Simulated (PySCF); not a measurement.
**Single-point calculation, with input and output: BH2 (charge +1)**

The run: single-point calculation of BH2, charge +1. Method and program: RPA (PBE)/cc-pVTZ, RKS (PySCF 2.14.0).

The geometry is that of the parent species in another charge or spin state. The geometry comes from this level: GFN2-xTB.

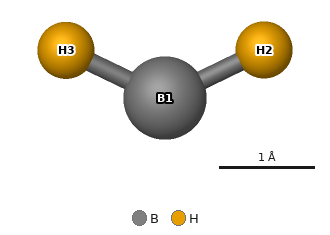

Figure 1. The input geometry (ball-and-stick view, seen at a tilt; atoms are numbered from 1 in the order of the input). Bond lengths as drawn: B–H 1.16 Å.

### Input (run.py)
```python
from pyscf import gto, dft
from pyscf.gw.rpa import RPA

system = gto.M(
    atom='''
B      0.496696    -0.314129     0.243094
H      0.529161     1.861985     0.493181
H     -1.025857    -1.547856    -0.736294
''',
    charge=1,
    unit='bohr',
    max_memory=1860,
    verbose=4,
    basis='cc-pvtz',
)

mf = dft.RKS(system, xc='pbe')
mf.grids.level = 5
mf.conv_tol = 1e-10
mf.kernel()
if not mf.converged:
    mf = mf.newton().run(mf.mo_coeff, mf.mo_occ)

rpa = RPA(mf, frozen=1)
rpa.kernel()
e_exx = mf.to_hf().energy_tot(mf.make_rdm1())
e_final = e_exx + rpa.e_corr
print(f'total energy: {e_final:.8f} hartree')
```

Run on 1 thread of Arm Neoverse V1, 24 GiB of memory available, shared host.

Launched with:
```bash
OMP_NUM_THREADS=1 python run.py
```

### The program's output
```
[file] SyntaxWarning: invalid escape sequence '\W'
  S = {(paw_set(r)[0], bool(re.search(r"spin_orbit\W+true|paw_fr", str((r.get("files") or {}).get("input") or "")) or re.search("(?i)spin.orbit\W+(value\W+)?(true|yes)|value\W+spin-orbit", json.dumps(r.get("inputs"), default=str)))) for r in records}

PySCF version 2.14.0

[INPUT] num. atoms = 3
[INPUT] num. electrons = 6
[INPUT] charge = 1
[INPUT] spin (= nelec alpha-beta = 2S) = 0
[INPUT] symmetry False subgroup None
[INPUT] Mole.unit = bohr
[INPUT] Symbol           X                Y                Z      unit          X                Y                Z       unit  Magmom
[INPUT]  1 B      0.262840203955  -0.166229908089   0.128639804911 AA    0.496696000000  -0.314129000000   0.243094000000 Bohr   0.0
[INPUT]  2 H      0.280019942108   0.985320029075   0.260980146059 AA    0.529161000000   1.861985000000   0.493181000000 Bohr   0.0
[INPUT]  3 H     -0.542860146063  -0.819090120986  -0.389630005337 AA   -1.025857000000  -1.547856000000  -0.736294000000 Bohr   0.0

nuclear repulsion = 4.81824332927891
number of shells = 21
number of NR pGTOs = 74
number of NR cGTOs = 58
basis = cc-pvtz
ecp = {}

******** <class 'pyscf.dft.rks.RKS'> ********
method = RKS
initial guess = minao
damping factor = 0
level_shift factor = 0
DIIS = <class 'pyscf.scf.diis.CDIIS'>
diis_start_cycle = 1
diis_space = 8
diis_damp = 0
SCF conv_tol = 1e-10
SCF conv_tol_grad = None
SCF max_cycles = 50
direct_scf = True
direct_scf_tol = 1e-13
XC library pyscf.dft.libxc version 7.0.0
    S. Lehtola, C. Steigemann, M. J.T. Oliveira, and M. A.L. Marques.,  SoftwareX 7, 1–5 (2018)
XC functionals = pbe
    J. P. Perdew, K. Burke, and M. Ernzerhof.,  Phys. Rev. Lett. 77, 3865 (1996)
    J. P. Perdew, K. Burke, and M. Ernzerhof.,  Phys. Rev. Lett. 78, 1396 (1997)
    J. P. Perdew, K. Burke, and M. Ernzerhof.,  Phys. Rev. Lett. 77, 3865 (1996)
    J. P. Perdew, K. Burke, and M. Ernzerhof.,  Phys. Rev. Lett. 78, 1396 (1997)
radial grids:
    Treutler-Ahlrichs [JCP 102, 346 (1995); DOI:10.1063/1.469408] (M4) radial grids

becke partition: Becke, JCP 88, 2547 (1988); DOI:10.1063/1.454033
pruning grids: <function nwchem_prune>
grids dens level: 5
symmetrized grids: False
atomic radii adjust function: <function treutler_atomic_radii_adjust>
small_rho_cutoff = 0
Set gradient conv threshold to 1e-05
Initial guess from minao.
tot grids = 90240
init E= -25.7552257451989
  HOMO = -0.38790172751091  LUMO = -0.170084138519146  gap/eV = 5.92712
cycle= 1 E= -25.5201655438328  delta_E= 0.235  |g|= 0.225  |ddm|= 0.976
  HOMO = -0.69649601602945  LUMO = -0.530620515813408  gap/eV = 4.51370
cycle= 2 E= -25.5291068981648  delta_E= -0.00894  |g|= 0.182  |ddm|= 0.331
  HOMO = -0.678249478026712  LUMO = -0.490678765313813  gap/eV = 5.10406
cycle= 3 E= -25.541447269277  delta_E= -0.0123  |g|= 0.0128  |ddm|= 0.139
  HOMO = -0.672775558288544  LUMO = -0.487695750023701  gap/eV = 5.03628
cycle= 4 E= -25.541510240724  delta_E= -6.3e-05  |g|= 0.00398  |ddm|= 0.0119
  HOMO = -0.673554391630311  LUMO = -0.48813982664875  gap/eV = 5.04539
cycle= 5 E= -25.5415164979799  delta_E= -6.26e-06  |g|= 0.000129  |ddm|= 0.00278
  HOMO = -0.673632661405803  LUMO = -0.488191505338707  gap/eV = 5.04611
cycle= 6 E= -25.5415165028315  delta_E= -4.85e-09  |g|= 2.17e-05  |ddm|= 0.000151
  HOMO = -0.673625001686974  LUMO = -0.488185269323502  gap/eV = 5.04607
cycle= 7 E= -25.5415165030188  delta_E= -1.87e-10  |g|= 1.13e-06  |ddm|= 1.42e-05
  HOMO = -0.673625301282  LUMO = -0.488185342823122  gap/eV = 5.04608
cycle= 8 E= -25.5415165030192  delta_E= -4.48e-13  |g|= 6.29e-08  |ddm|= 1.3e-06
  HOMO = -0.673625302222458  LUMO = -0.488185359384619  gap/eV = 5.04608
```

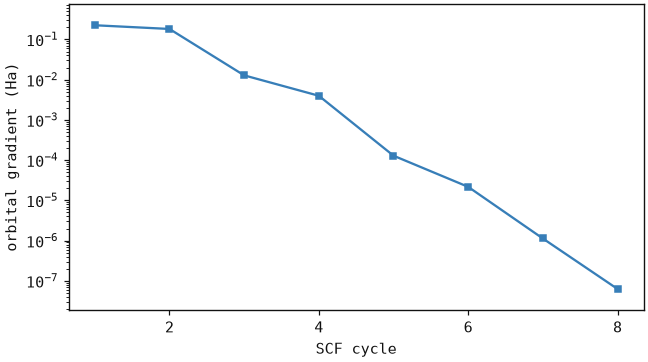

Figure 2. Convergence of the self-consistent field: orbital gradient against the SCF cycle. The residual falls at every step.

```
Extra cycle  E= -25.5415165030193  delta_E= -4.97e-14  |g|= 2.3e-08  |ddm|= 5.47e-08
converged SCF energy = -25.5415165030193

******** <class 'pyscf.gw.rpa.RPA'> ********
method = RPA
nocc = 2  nmo = 57
frozen orbitals = 1
mem_avail = 1680.24  mem_blk = 0.03  auxlen = 141

******** <class 'pyscf.df.df.DF'> ********
auxbasis = auxmol.basis = {'H': 'cc-pvtz-ri', 'B': 'cc-pvtz-ri'}
Lowest orbital energy difference:  1.8544e-01
E(RPA) = -25.602327078225  E_corr = -0.164485680608928  E_hf = -25.4378413976161
total energy: -25.60231093 hartree
```

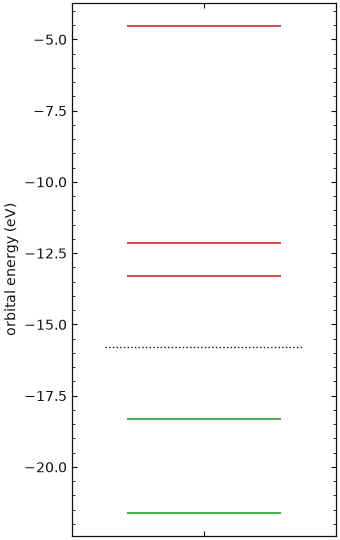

Figure 3. Orbital energies near the frontier (SCF reference); the dotted line parts filled from empty levels, and levels within 0.02 eV of each other stand side by side. Highest filled −18.33 eV, lowest empty −13.28 eV, 5.05 eV apart.

### Summary

- outcome: converged
- total energy: −25.602311 hartree
- SCF energy: −25.541517 hartree
- correlation energy: −0.164486 hartree
- basis functions: 58
- HOMO of the SCF reference: −18.33 eV
- LUMO of the SCF reference: −13.28 eV
- wall time: 2.9 s
- peak memory: 0.28 GiB

Further notes kept with the run: dipole of an ion depends on the origin.
